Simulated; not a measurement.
# ZnSe: band gap against volume

Stilleite (ZnSe) (space group F4̄3m, No. 216), a = 5.729 Å. The volume was set and the cell shape and atoms relaxed; bands by Quantum ESPRESSO with PBE. The gap is that between the band edges, searched over the whole zone.

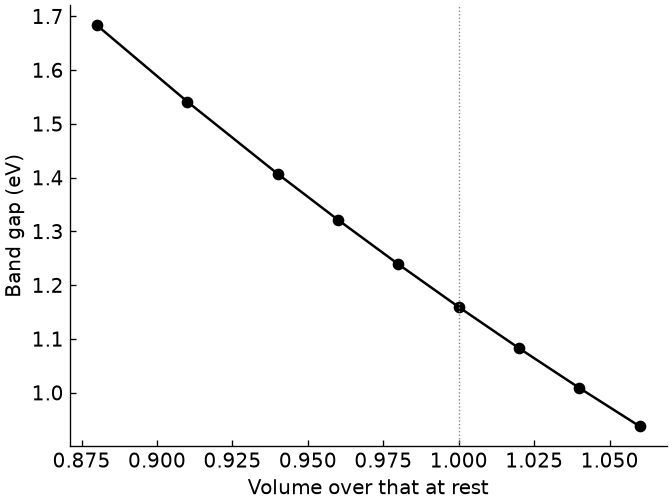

Around the cell at rest the gap narrows as the crystal expands: dE_g/d(ln V) is −3.9 eV, or 67 meV/GPa. The gap is direct, at Γ, at every volume shown. The gap itself is probably too small, as PBE gaps mostly are. Spin–orbit coupling is left out.

Values given without a source come from calculations.

Wall times in the study that this comes from, which may hold more runs than are used here (Quantum ESPRESSO's pw.x, PBE, ZnSe, 2 atoms, cutoff 86 Ry), all on 4 MPI ranks of Arm Neoverse V1, shared host:

| run | k-mesh | dense mesh | runs | wall time |
| --- | --- | --- | --- | --- |
| SCF | 6×6×6 | – | 11 | 6.4 to 8.4 s each |
| cell relaxation | 6×6×6 | – | 1 | 37 s |
| states at fixed density | 14×14×14 | 14×14×14 | 7 | 23 to 25 s each |
| bands at fixed density | – | – | 18 | 12 to 28 s each |
| states at fixed density | 16×16×16 | 16×16×16 | 2 | 31 s each |

Each time is that of one step. Some steps read the files of earlier runs, which need not all be listed here.

[This study's Quantum ESPRESSO runs used version 7.5.]
